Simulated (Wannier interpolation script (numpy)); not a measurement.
# Spin Hall conductivity of MoSi₂ by two programs

MoSi₂ (space group I4/mmm, No. 139), with a = 3.200 Å and c = 7.861 Å. The same cell went through two programs with PBE and spin–orbit coupling: the unnamed code with norm-conserving potentials and a cutoff of 870 eV, Quantum ESPRESSO with norm-conserving potentials and 925 eV. Both sets of Wannier functions (6 × 6 × 6 k-points) were summed by one script, so the plot compares the states and their Wannier functions, not the sum. σ^z_xy is the flow along x of spin along z, driven by a field along y. Values are in (ħ/e) S/cm and double in the other common unit, ħ/2e. Here x lies along a and z along c.

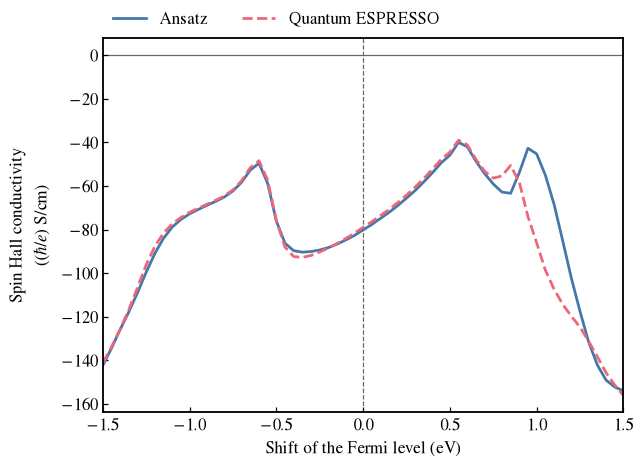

At the Fermi level the spin Hall conductivity σ^z_xy is −80 with the unnamed code and −79 (ħ/e) S/cm with Quantum ESPRESSO. Over the range shown the curves lie at most 44 (ħ/e) S/cm apart, at +1.05 eV, or 28 % of the largest value. Only the intrinsic part is computed, which comes from the bands of the perfect crystal; scattering at impurities adds to it in experiment.

Measured cost of this study's runs, whether or not they are used above (PBE, spin-orbit, Si2Mo, 3 atoms), on shared hosts:

| program | run | k-mesh | cutoff | hardware | wall time |
| --- | --- | --- | --- | --- | --- |
| Wannier interpolation script | sums over meshes up to 78×78×78 | 6×6×6 | 870 eV | 4 threads of Intel Xeon at 2.70GHz | 4.2 min |
| Quantum ESPRESSO's pw.x | SCF | 9×9×9 | 925.2 eV | 4 MPI ranks of Intel Xeon at 2.70GHz | 2.1 min |
| Quantum ESPRESSO's pw.x | states at fixed density | 6×6×6 | 925.2 eV | 4 MPI ranks of Intel Xeon at 2.70GHz | 10 min |
| Wannier interpolation script | sums over meshes up to 78×78×78 | 6×6×6 | 925.2 eV | 4 threads of Intel Xeon at 2.70GHz | 2 min |

Each time is that of one step. Some steps read the files of earlier runs, which need not all be listed here.
